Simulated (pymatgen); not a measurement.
# MgAlFeO₄ seen with X-rays and with neutrons

MgAlFeO₄, orthorhombic, space group Imma (No. 74), a = 5.850 Å, b = 5.877 Å and c = 8.340 Å (computed by DFT). Both patterns were computed from this one structure by kinematic theory, for Cu Kα₁ radiation (1.5406 Å) and neutrons of 1.909 Å (nuclear scattering alone). The axis d doesn’t depend on the wavelength, so lines of the same planes stand at the same place.

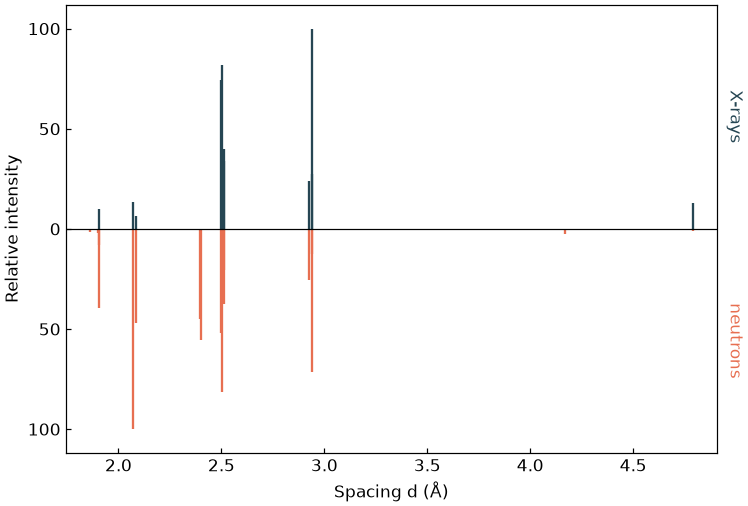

In the range that both cover, (112) (d = 2.940 Å) is the strongest line with X-rays and (220) (d = 2.073 Å) with neutrons. (220) goes from 13 % with X-rays to 100 % with neutrons. (112) goes from 100 % with X-rays to 72 % with neutrons. X-rays scatter from electrons, so Fe with 26 of them outweighs O with 8, and the atoms' scattering falls off towards small d. Neutrons scatter from nuclei, without such a fall-off, and with scattering lengths that have nothing to do with the number of electrons: 9.4 fm for Fe, 3.4 fm for Al, 5.4 fm for Mg and 5.8 fm for O. The X-ray pattern was computed with B factors of 0.9 to 1.4 Å², the neutron pattern with the atoms at rest. Both patterns are scaled to their strongest line in the range shown; lines under about 2 % are missing. The structure is taken as given: this run doesn't tell whether it is the form that the compound takes at room conditions.

Run times and hardware (pymatgen, MgAlFeO4), all on 1 thread of Arm Neoverse N1, shared host:

| run | wall time |
| --- | --- |
| X-ray powder pattern | 3 s |
| neutron powder pattern | 2.4 s |
